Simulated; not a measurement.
# Charge state 0 of S_i (6-fold void) in ZnS (F-43m)

How does the lattice of ZnS (F-43m) respond to S_i (6-fold void) at charge 0, and which states lie at the filling edge? The model is a cell of 54 host atoms with 1 S put in.

Program: an electronic-structure code. Level of theory: plane-wave PAW DFT, r2SCAN; relaxation and single points of a defect supercell. Results are calculated unless marked as measured.

### Step 1. The starting structure

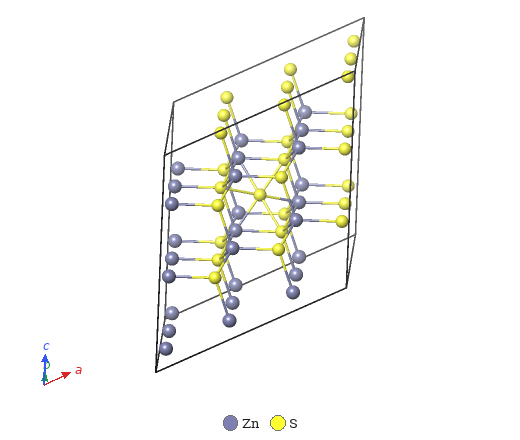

Start, viewed slightly off an axis; zinc blue, sulfur yellow. Bonds to atoms that aren't drawn are left out.

The cell holds 55 atoms: 27 Zn and 28 S. Its edges and angles: a = 11.435 Å, b = 11.435 Å, c = 11.435 Å, α = 60.0°, β = 60.0°, γ = 60.0°. It derives from ZnS (space group F-43m). Nearest the centre at fractional (0.125, 0.292, 0.792): S55 at 0.00 Å, Zn7 at 2.23 Å, S6 at 2.23 Å, Zn29 at 2.23 Å, S42 at 2.23 Å, S4 at 2.23 Å, Zn11 at 2.23 Å, S48 at 3.50 Å.

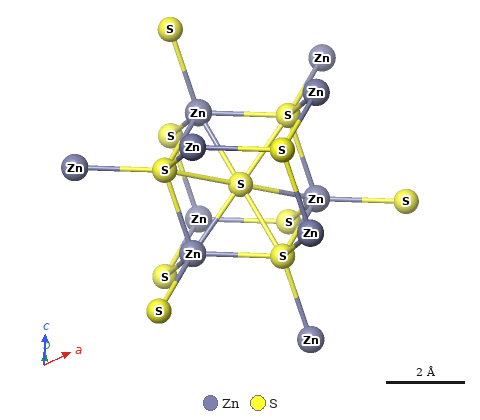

The atoms within 5 Å of the centre.

Structure file:

```xyz
55
Lattice="0.0000 8.0855 8.0855 8.0855 0.0000 8.0855 8.0855 8.0855 0.0000" Properties=species:S:1:pos:R:3 pbc="T T T"
Zn    0.0000    0.0000    0.0000
S     4.0427    4.0427    4.0427
Zn    2.6952    2.6952    0.0000
S     6.7379    6.7379    4.0427
Zn    5.3903    5.3903    0.0000
S     9.4331    9.4331    4.0427
Zn    2.6952    0.0000    2.6952
S     6.7379    4.0427    6.7379
Zn    5.3903    2.6952    2.6952
S     9.4331    6.7379    6.7379
Zn    8.0855    5.3903    2.6952
S    12.1282    9.4331    6.7379
Zn    5.3903    0.0000    5.3903
S     9.4331    4.0427    9.4331
Zn    8.0855    2.6952    5.3903
S    12.1282    6.7379    9.4331
Zn   10.7806    5.3903    5.3903
S    14.8234    9.4331    9.4331
Zn    0.0000    2.6952    2.6952
S     4.0427    6.7379    6.7379
Zn    2.6952    5.3903    2.6952
S     6.7379    9.4331    6.7379
Zn    5.3903    8.0855    2.6952
S     9.4331   12.1282    6.7379
Zn    2.6952    2.6952    5.3903
S     6.7379    6.7379    9.4331
Zn    5.3903    5.3903    5.3903
S     9.4331    9.4331    9.4331
Zn    8.0855    8.0855    5.3903
S    12.1282   12.1282    9.4331
Zn    5.3903    2.6952    8.0855
S     9.4331    6.7379   12.1282
Zn    8.0855    5.3903    8.0855
S    12.1282    9.4331   12.1282
Zn   10.7806    8.0855    8.0855
S    14.8234   12.1282   12.1282
Zn    0.0000    5.3903    5.3903
S     4.0427    9.4331    9.4331
Zn    2.6952    8.0855    5.3903
S     6.7379   12.1282    9.4331
Zn    5.3903   10.7806    5.3903
S     9.4331   14.8234    9.4331
Zn    2.6952    5.3903    8.0855
S     6.7379    9.4331   12.1282
Zn    5.3903    8.0855    8.0855
S     9.4331   12.1282   12.1282
Zn    8.0855   10.7806    8.0855
S    12.1282   14.8234   12.1282
Zn    5.3903    5.3903   10.7806
S     9.4331    9.4331   14.8234
Zn    8.0855    8.0855   10.7806
S    12.1282   12.1282   14.8234
Zn   10.7806   10.7806   10.7806
S    14.8234   14.8234   14.8234
S     8.7593    7.4117    3.3690
```

Screening for the image-charge correction: ε∞ = 6.09, ε0 = 9.21, computed on the host (DFPT, PBEsol, on the r2SCAN cell), and a cell off the functional's own equilibrium shifts the ionic part.

The cell's shortest repeat is 11.4 Å.

### Step 2. Geometry, r2SCAN

Each atom starts 0.05 Å or so off its site in a random direction: a symmetric start keeps its symmetry, and would miss off-centre moves and Jahn–Teller distortions. Forces are taken at one point at (¼, ¼, ¼).

File q0.relax/input.yaml:

```yaml
crystal:
  lattice:
    - [0.0, 2.69516123, 2.69516123]
    - [2.69516123, 0.0, 2.69516123]
    - [2.69516123, 2.69516123, 0.0]
  atoms:
    - { symbol: Zn, position: [0.0, 0.0, 0.0] }
    - { symbol: S, position: [0.75, 0.75, 0.75] }
  supercell: [3, 3, 3]
  defects:
    - { interstitial: { symbol: S, position: [0.125, 0.291667, 0.791667] } }
basis:
  ecutwfc: 500
  xc_grid: 2
hamiltonian:
  xc: r2scan
  pseudopotentials: { kind: paw, paw: { folder: soft_1 } }
kpoints:
  mp_grid: { grid: [1, 1, 1], shift: [0.25, 0.25, 0.25] }
scf:
  occupations: { method: fixed }
  max_iter: 60
output:
  forces: true
  charged_corrections: { epsilon: 6.09, static_epsilon: 9.21 }
relax:
  f_tol: 0.02
  max_steps: 80
  random_displacement: { amplitude: 0.05, seed: 4810 }
checkpoint:
  write: "../q0.relax.run"
  compress: false
  write_wavefunctions: true
  write_every: 100000
```

On the command line:

```bash
> dft run input.yaml --threads 8 --pin off --max-ram 15073MiB --backend cpu --events-out ev --progress --plain --runs-dir out
```

Numbers of over 12 decimals in the logs are rounded to 6 here.

The log of the run:

```text
[... repeated set-up lines and file paths are left out, and long positions are rounded to six places ...]
Engine: dft, aarch64-unknown-linux-gnu
Pseudopotentials: kind: paw
Pseudopotential: Zn, paw, valence charge 12, recommended cutoff 500 eV (meta_gga), soft_1/Zn.paw
Pseudopotential: S, paw, valence charge 6, recommended cutoff 500 eV (meta_gga), soft_1/S.paw
Functional definition: r2SCAN
  parameter k0 = 0.174
  parameter k1 = 0.065
  parameter a1 = 4.9479
  exchange = r2scan_x(k0 = k0, k1 = k1, a1 = a1)
  correlation = r2scan_c
Crystal: 55 atoms, lattice volume = 1057.178 Å³
Basis set: ecut = 500 eV, 26813 PW (Γ), exchange–correlation on 180×180×180 points (8 copies of the dense FFT grid, shifted against one another)
Bands: 301, of which v1, the nominal top of the filled ones, is band 246 counted from 1 (245 counted from 0)
Symmetry: 1 space group operations
k-points: 1
Non-local potential: Zn, projectors of the file, l = 0: 2, l = 1: 2, l = 2: 3, l = 3: 1
Non-local potential: S, projectors of the file, l = 0: 2, l = 1: 2, l = 2: 1
PAW form: soft (Blöchl's): semilocal exchange-correlation on the pseudo side does not see the compensation charge
PAW frozen core: Zn, regenerated for the run's functional (the file was generated under x = pbe(κ = 0.804, μ = 0.219515), c = pbe(β = 0.066725))
PAW frozen core: S, regenerated for the run's functional (the file was generated under x = pbe(κ = 0.804, μ = 0.219515), c = pbe(β = 0.066725))
PAW one-centre angular grid: Zn, 590 points (default); XC on 160 Gauss nodes
PAW one-centre angular grid: S, 302 points (default); XC on 160 Gauss nodes
Initial density: superposition of atomic densities (chi_scale 0.1, normalization cell, long waves kept (reshape's long-wave potential 0.16 eV rms))
Initial wavefunctions: pseudopotential atomic-orbital guess
Functional: x = r2scan, c = r2scan; τ floored in thin density (d = 2e-4 eV/Å³)
SCF iter   1: F=—  HF=-115200.575025 eV  |F-HF|=—  |Δ(HF+E_count)|=         —  Δρ=5.44e-2  dr2=1.92e1  dr2_τ=4.41e-1  ethr=3.10e-3  ⟨swp⟩=5.0  Hψ=1099  notcnv=0  defer=53
preconditioner: auto → Resta (q_TF=auto, 2.402 Å⁻¹)  ε∞=5.5  [insulator: Δε(μ)=0.396 eV  Ē_g=11.953 eV  n_scr=258 (ndim 8)  ℏωp=25.3 eV  f_vac=0.000  ε∞_Penn≈5.5]
SCF iter   2: F=—  HF=-115198.466056 eV  |F-HF|=—  |Δ(HF+E_count)|=    2.11e0  Δρ=1.90e-2  dr2=3.30e0  dr2_τ=5.49e-2  ethr=3.10e-3  ⟨swp⟩=3.0  Hψ=548  notcnv=0  defer=53
SCF iter   3: F=—  HF=-115198.578726 eV  |F-HF|=—  |Δ(HF+E_count)|=   1.13e-1  Δρ=1.34e-2  dr2=1.27e0  dr2_τ=1.38e-2  ethr=6.72e-4  ⟨swp⟩=3.0  Hψ=470  notcnv=0  defer=53
SCF iter   4: F=—  HF=-115198.494704 eV  |F-HF|=—  |Δ(HF+E_count)|=   8.40e-2  Δρ=3.99e-3  dr2=1.12e-1  dr2_τ=2.06e-3  ethr=2.59e-4  ⟨swp⟩=2.0  Hψ=549  notcnv=0  defer=53
SCF iter   5: F=—  HF=-115198.519094 eV  |F-HF|=—  |Δ(HF+E_count)|=   2.44e-2  Δρ=1.00e-3  dr2=1.27e-2  dr2_τ=8.07e-4  ethr=2.28e-5  ⟨swp⟩=3.0  Hψ=471  notcnv=0  defer=53
SCF iter   6: F=—  HF=-115198.519932 eV  |F-HF|=—  |Δ(HF+E_count)|=   8.38e-4  Δρ=7.34e-4  dr2=3.14e-3  dr2_τ=4.36e-5  ethr=2.59e-6  ⟨swp⟩=3.0  Hψ=499  notcnv=0  defer=53
SCF iter   7: F=—  HF=-115198.519633 eV  |F-HF|=—  |Δ(HF+E_count)|=   2.99e-4  Δρ=2.58e-4  dr2=5.50e-4  dr2_τ=7.63e-6  ethr=6.39e-7  ⟨swp⟩=2.0  Hψ=521  notcnv=0  defer=53
SCF iter   8: F=—  HF=-115198.519916 eV  |F-HF|=—  |Δ(HF+E_count)|=   2.82e-4  Δρ=9.71e-5  dr2=5.70e-5  dr2_τ=4.00e-6  ethr=1.12e-7  ⟨swp⟩=3.0  Hψ=471  notcnv=0  defer=53
SCF iter   9: F=—  HF=-115198.519936 eV  |F-HF|=—  |Δ(HF+E_count)|=   2.07e-5  Δρ=5.90e-5  dr2=1.88e-5  dr2_τ=1.86e-7  ethr=2.03e-9  ⟨swp⟩=6.0  Hψ=1505  notcnv=0
SCF iter  10: F=-115198.519934 eV  HF=-115198.519937 eV  |F-HF|=2.83e-6  |Δ(HF+E_count)|=   3.41e-7  Δρ=2.50e-5  dr2=4.22e-6  dr2_τ=9.31e-8  ethr=2.03e-9  ⟨swp⟩=6.0  Hψ=1265  notcnv=0
SCF 1 converged in 10 iterations: F = -115198.519934 eV  dr2 = 4.22e-6
  greatest PAW one-centre occupation: 0.984 electrons in one spin orbital (limit 2), on the Zn atom at site 10 (counted from 0), in its partial waves of l = 2
relax step   1: F+E_penalty+E_count = -115198.51993389 eV  Δ(F+E_penalty+E_count) = +0.000e0 eV  max|allowed force component| = 5.041e0 eV/Å  Δτ_max = 0.0000 Å  (10 SCF iters, dr2 threshold 1.00e-5 eV, accepted)
[... the SCF cycles and remarks between the steps are left out from here to the last step ...]
relax step   2: F+E_penalty+E_count = -115201.29207930 eV  Δ(F+E_penalty+E_count) = -2.772e0 eV  max|allowed force component| = 2.700e0 eV/Å  Δτ_max = 0.1782 Å  (6 SCF iters, dr2 threshold 1.00e-4 eV, accepted)
relax step   3: F+E_penalty+E_count = -115202.74173778 eV  Δ(F+E_penalty+E_count) = -1.450e0 eV  max|allowed force component| = 1.270e0 eV/Å  Δτ_max = 0.1947 Å  (6 SCF iters, dr2 threshold 1.00e-4 eV, accepted)
relax step   4: F+E_penalty+E_count = -115203.37774511 eV  Δ(F+E_penalty+E_count) = -6.360e-1 eV  max|allowed force component| = 1.143e0 eV/Å  Δτ_max = 0.2000 Å  (6 SCF iters, dr2 threshold 1.00e-4 eV, accepted)
relax step   5: F+E_penalty+E_count = -115203.77237141 eV  Δ(F+E_penalty+E_count) = -3.946e-1 eV  max|allowed force component| = 7.830e-1 eV/Å  Δτ_max = 0.1998 Å  (6 SCF iters, dr2 threshold 1.00e-4 eV, accepted)
relax step   6: F+E_penalty+E_count = -115203.96375504 eV  Δ(F+E_penalty+E_count) = -1.914e-1 eV  max|allowed force component| = 2.164e-1 eV/Å  Δτ_max = 0.2000 Å  (6 SCF iters, dr2 threshold 1.00e-4 eV, accepted)
relax step   7: F+E_penalty+E_count = -115204.02282392 eV  Δ(F+E_penalty+E_count) = -5.907e-2 eV  max|allowed force component| = 1.404e-1 eV/Å  Δτ_max = 0.2000 Å  (7 SCF iters, dr2 threshold 3.58e-6 eV, accepted)
relax step   8: F+E_penalty+E_count = -115204.07350580 eV  Δ(F+E_penalty+E_count) = -5.068e-2 eV  max|allowed force component| = 2.386e-1 eV/Å  Δτ_max = 0.2000 Å  (9 SCF iters, dr2 threshold 1.51e-6 eV, accepted)
relax step   9: F+E_penalty+E_count = -115204.07902980 eV  Δ(F+E_penalty+E_count) = -5.524e-3 eV  max|allowed force component| = 2.315e-1 eV/Å  Δτ_max = 0.1398 Å  (6 SCF iters, dr2 threshold 2.40e-5 eV, accepted)
relax step  10: F+E_penalty+E_count = -115204.10043041 eV  Δ(F+E_penalty+E_count) = -2.140e-2 eV  max|allowed force component| = 4.411e-2 eV/Å  Δτ_max = 0.1105 Å  (6 SCF iters, dr2 threshold 5.05e-5 eV, accepted)
relax step  11: F+E_penalty+E_count = -115204.10043208 eV  Δ(F+E_penalty+E_count) = -1.667e-6 eV  max|allowed force component| = 4.381e-2 eV/Å  Δτ_max = 0.0000 Å  (4 SCF iters, accepted)
relax step  12: F+E_penalty+E_count = -115204.10229779 eV  Δ(F+E_penalty+E_count) = -1.866e-3 eV  max|allowed force component| = 3.347e-2 eV/Å  Δτ_max = 0.0304 Å  (8 SCF iters, accepted)
relax step  13: F+E_penalty+E_count = -115204.10347508 eV  Δ(F+E_penalty+E_count) = -1.177e-3 eV  max|allowed force component| = 3.509e-2 eV/Å  Δτ_max = 0.0387 Å  (7 SCF iters, dr2 threshold 6.54e-7 eV, accepted)
relax step  14: F+E_penalty+E_count = -115204.07067227 eV  Δ(F+E_penalty+E_count) = +3.280e-2 eV  max|allowed force component| = 6.446e-1 eV/Å  Δτ_max = 0.1908 Å  (9 SCF iters, dr2 threshold 7.19e-7 eV, rejected (line search))
relax step  15: F+E_penalty+E_count = -115204.08243781 eV  Δ(F+E_penalty+E_count) = +2.104e-2 eV  max|allowed force component| = 2.289e-1 eV/Å  Δτ_max = 0.0943 Å  (10 SCF iters, rejected (line search))
relax step  16: F+E_penalty+E_count = -115204.10715130 eV  Δ(F+E_penalty+E_count) = -3.676e-3 eV  max|allowed force component| = 2.191e-2 eV/Å  Δτ_max = 0.0472 Å  (9 SCF iters, accepted)
relax step  17: F+E_penalty+E_count = -115204.10599826 eV  Δ(F+E_penalty+E_count) = +1.153e-3 eV  max|allowed force component| = 2.480e-1 eV/Å  Δτ_max = 0.0975 Å  (9 SCF iters, rejected (line search))
relax step  18: F+E_penalty+E_count = -115204.11063915 eV  Δ(F+E_penalty+E_count) = -3.488e-3 eV  max|allowed force component| = 3.083e-2 eV/Å  Δτ_max = 0.0488 Å  (9 SCF iters, accepted)
relax step  19: F+E_penalty+E_count = -115204.11223637 eV  Δ(F+E_penalty+E_count) = -1.597e-3 eV  max|allowed force component| = 1.230e-1 eV/Å  Δτ_max = 0.0482 Å  (8 SCF iters, accepted)
relax step  20: F+E_penalty+E_count = -115204.11343138 eV  Δ(F+E_penalty+E_count) = -1.195e-3 eV  max|allowed force component| = 1.564e-2 eV/Å  Δτ_max = 0.0153 Å  (5 SCF iters, dr2 threshold 1.51e-5 eV, accepted)
iter 1 solved again at ethr=6.56e-10 eV; its pass at ethr=3.10e-3 eV (dr2=3.23e-6 eV) is discarded
SCF iter   1: F=—  HF=-115204.113431 eV  |F-HF|=—  |Δ(HF+E_count)|=         —  Δρ=1.54e-5  dr2=3.23e-6  dr2_τ=4.41e-8  ethr=6.56e-10  ⟨swp⟩=1.0  Hψ=760  notcnv=0  defer=53
SCF iter   2: F=—  HF=-115204.113432 eV  |F-HF|=—  |Δ(HF+E_count)|=   3.72e-7  Δρ=9.82e-6  dr2=1.42e-6  dr2_τ=1.47e-8  ethr=6.56e-10  ⟨swp⟩=1.0  Hψ=253  notcnv=0  defer=53
SCF iter   3: F=-115204.113432 eV  HF=-115204.113432 eV  |F-HF|=3.43e-8  |Δ(HF+E_count)|=   5.40e-7  Δρ=2.43e-6  dr2=5.22e-8  dr2_τ=9.92e-10  ethr=2.03e-11  ⟨swp⟩=4.0  Hψ=1451  notcnv=0
SCF 21 converged in 3 iterations: F = -115204.113432 eV  dr2 = 5.22e-8
relax step  21: F+E_penalty+E_count = -115204.11343207 eV  Δ(F+E_penalty+E_count) = -6.875e-7 eV  max|allowed force component| = 1.571e-2 eV/Å  Δτ_max = 0.0000 Å  (3 SCF iters, accepted)
NSCF: frozen V_eff on 1 k-points
the band table was solved once a step of the walk had ended and its energy, with any forces and stress, was formed, with the checks that follow a solve (1326 applications of the Hamiltonian). They found nothing against the state; [...]
iter 1 solved again at ethr=1.07e-11 eV; its pass at ethr=3.10e-3 eV (dr2=5.24e-8 eV) is discarded
SCF iter   1: F=—  HF=-115204.113432 eV  |F-HF|=—  |Δ(HF+E_count)|=         —  Δρ=2.43e-6  dr2=5.22e-8  dr2_τ=9.94e-10  ethr=1.07e-11  ⟨swp⟩=1.0  Hψ=839  notcnv=0
SCF iter   2: F=-115204.113432 eV  HF=-115204.113432 eV  |F-HF|=2.50e-9  |Δ(HF+E_count)|=   6.55e-9  Δρ=1.23e-6  dr2=1.75e-8  dr2_τ=2.32e-10  ethr=1.06e-11  ⟨swp⟩=4.0  Hψ=1016  notcnv=0
SCF 22 converged in 2 iterations: F = -115204.113432 eV  dr2 = 1.75e-8
NSCF: frozen V_eff on 1 k-points
the band table was solved once a step of the walk had ended and its energy, with any forces and stress, was formed, with the checks that follow a solve (912 applications of the Hamiltonian). They found nothing against the state; [...]
SCF converged after 2 iterations
Free energy (F): -115204.113432 eV
Harris-Foulkes:  -115204.113432 eV  (|F-HF|=2.50e-9)
Internal energy: -115204.113432 eV  (E = F + TS)
E sigma→0 (E₀):  -115204.113432 eV
Fermi energy:    6.197354 eV
--- Per-component energies (eV) ---
  E_band       = 46.710344
  E_kinetic    = 6929.843411
  E_local      = -61226.850500  (includes V_loc(G=0)·N_el)
  E_nonlocal   = 23277.590935
  E_hartree    = 23417.832374
  E_xc         = -4248.073876
  E_vxc        = -3892.215989  (∫ρ·V_xc dr)
  E_paw        = -69019.331231  (= ΣΔE_a)
  E_vpaw       = -12065.858981  (= ΣTr[D̂ρ^β])
  E_aug_tail   = 0.001903  (compensation charges beyond the density's cutoff)
  E_vtau       = 188.530144  (kinetic-family band-sum trace: ∫τ·v_τ [+ j·A + Jᵃ·Aᵃ] dr)
  E_ewald      = -34327.122325
  E_core_change = -8.004123  (= ΣΔE_core)
  E_smearing   = -0.000000  (= −TS)
  E_closure    = -0.000000  (closes the sum)
  Σ components = -115204.113432   (vs F -115204.113432, Δ=0.00e0)
--- Forces (eV/Å), atoms counted from 1 ---
  atom   1  Zn     0.00449381     0.00459576    -0.00197481
  atom   2  S      0.00294121     0.00283332    -0.00040776
  [... 1 atom left out ...]
  atom   4  S     -0.01044505     0.00494293     0.00968661
  [... 1 atom left out ...]
  atom   6  S      0.00403219    -0.00164129    -0.00180221
  atom   7  Zn    -0.00604451     0.00324521    -0.00054802
  [... 2 atoms left out ...]
  atom  10  S     -0.00035688     0.00072137     0.00193253
  atom  11  Zn     0.00161080    -0.00527274     0.00074507
  [... 5 atoms left out ...]
  atom  17  Zn    -0.00022899    -0.00124910    -0.00388686
  [... 11 atoms left out ...]
  atom  29  Zn    -0.00397390    -0.00277600    -0.00107879
  [... 12 atoms left out ...]
  atom  42  S      0.00971024     0.00238663    -0.00024867
  [... 5 atoms left out ...]
  atom  48  S      0.00168100    -0.00335300     0.00585307
  [... 6 atoms left out ...]
  atom  55  S     -0.00214313    -0.01533651    -0.00118841
  max |Σ_I F_I| component: 8.44e-4 eV/Å
--- Band table (eV) ---
  k-point 0: bands = ["-9.0816", "-7.8688", "-7.5156", "-7.3753", [... 293 left out ...] "12.9957", "13.0436", "13.0872", "13.1021"]
--- Relaxed structure (21 steps of the walk, 18 accepted, 0 SCFs on fresh bases) ---
  F+E_penalty+E_count = -115204.11343207 eV   max|allowed force component| = 1.571e-2 eV/Å
  atoms:
    - { symbol: Zn, position: [0.024028, -0.021086, -0.010993] }
    - { symbol: S, position: [0.252453, 0.251414, 0.248592] }
    [... 1 atom left out ...]
    - { symbol: S, position: [0.262068, 0.247363, 0.573846] }
    [... 1 atom left out ...]
    - { symbol: S, position: [0.246573, 0.250843, 0.921869] }
    - { symbol: Zn, position: [-0.005222, 0.341855, 0.019192] }
    [... 2 atoms left out ...]
    - { symbol: S, position: [0.252621, 0.581982, 0.582190] }
    - { symbol: Zn, position: [0.009411, 0.347842, 0.627500] }
    [... 5 atoms left out ...]
    - { symbol: Zn, position: [0.003881, 0.665820, 0.664247] }
    [... 11 atoms left out ...]
    - { symbol: Zn, position: [0.329564, 0.331566, 0.670751] }
    [... 12 atoms left out ...]
    - { symbol: S, position: [0.848059, 0.249614, 1.023006] }
    [... 5 atoms left out ...]
    - { symbol: S, position: [0.917738, 0.586716, 0.914218] }
    [... 6 atoms left out ...]
    - { symbol: S, position: [0.027392, 0.214308, 0.845440] }
```

It took 6.1 min on 8 threads of Arm Neoverse V1, shared host; peak memory 3 GiB.

The steps of the relaxation:

```
step  energy less that of the first step (eV)  largest force component (eV/Å)
   1                                   0.0000                          5.0413
   2                                  -2.7721                          2.7003
   3                                  -4.2218                          1.2701
   4                                  -4.8578                          1.1428
   5                                  -5.2524                          0.7830
   6                                  -5.4438                          0.2164
   7                                  -5.5029                          0.1404
   8                                  -5.5536                          0.2386
   9                                  -5.5591                          0.2315
  10                                  -5.5805                          0.0441
  11                                  -5.5805                          0.0438
  12                                  -5.5824                          0.0335
  13                                  -5.5835                          0.0351
  14                                  -5.5507                          0.6446
  15                                  -5.5625                          0.2289
  16                                  -5.5872                          0.0219
  17                                  -5.5861                          0.2480
  18                                  -5.5907                          0.0308
  19                                  -5.5923                          0.1230
  20                                  -5.5935                          0.0156
  21                                  -5.5935                          0.0157
```

Relaxation steps 14, 15, 17 were tried and not accepted.

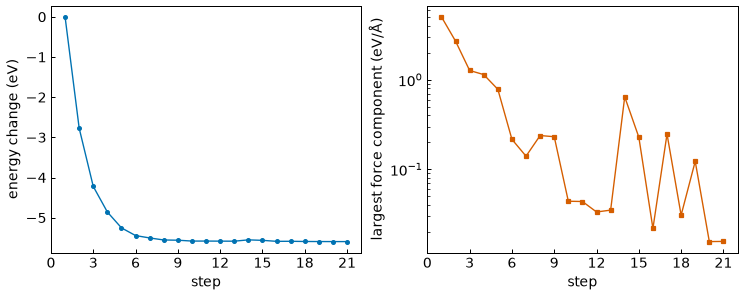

Energy and largest force along the relaxation.

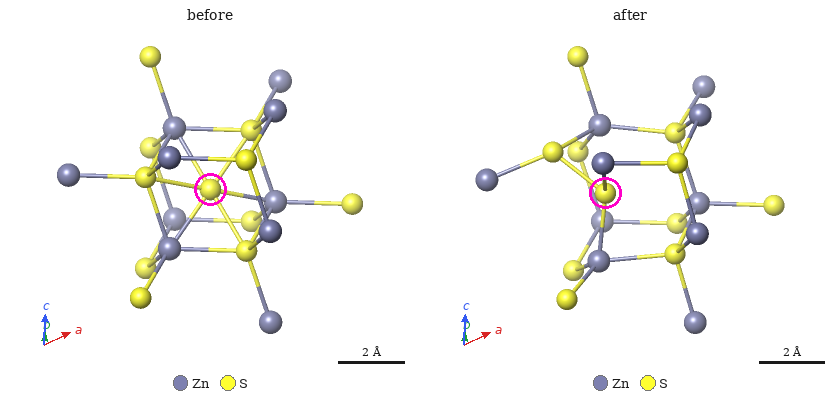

Before and after: the atoms that start within 5 Å of the centre. S55, which moves most, is ringed if it is among them.

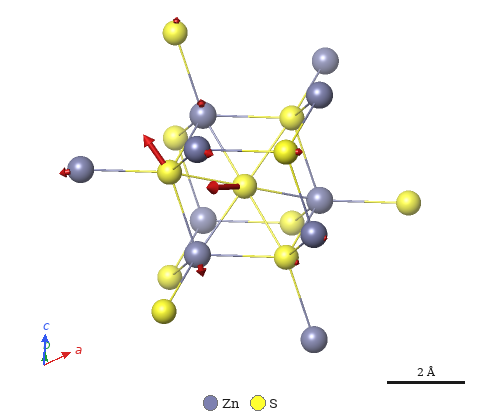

Displacements in the relaxation from the typed sites near the centre, scaled, the mean shift taken out; the longest in the cell stands for 1.46 Å.

The atoms that moved most (Å, from the sites as typed, ahead of the random displacement, the mean shift of all atoms taken out):

```csv
atom,dx,dy,dz,length
S55,-0.193,-0.353,-1.405,1.461
S42,0.855,0.307,-0.548,1.060
Zn11,-0.201,-0.239,0.203,0.373
Zn43,0.171,-0.253,-0.136,0.334
Zn1,-0.261,0.107,0.034,0.285
Zn7,0.222,0.115,0.037,0.253
S18,-0.140,0.134,0.083,0.211
S38,0.119,0.143,-0.001,0.186
```

The largest force component ends at 0.0157 eV/Å, within the tolerance of 0.02 eV/Å. The energy fell by 5.59 eV, counted from the randomly displaced start.

Neighbours of S55 at the end:

| atom | distance (Å) |
| --- | --- |
| S42 | 2.078 |
| Zn11 | 2.231 |
| Zn1 | 2.359 |
| Zn7 | 2.798 |
| S4 | 2.915 |
| S18 | 3.232 |
| S6 | 3.290 |
| Zn23 | 3.506 |

(Continued in part 2 of 2.)

[Logs are printed without paths, hosts, clocks, repeated set-up lines and the standing remarks that a program may print on its own settings, such as how far it seeks lower states.]

[Hosts, paths, dates, database ids (printed as entryN), source tags and the programs' standing remarks are cut or masked in the printed files.]

[A defect's name tells the site on which it was built; relaxed atoms can leave that site.]

[For some hosts the program warned that the k-mesh of the response run may be too coarse for force constants and the static dielectric constant; such warnings are not shown here.]
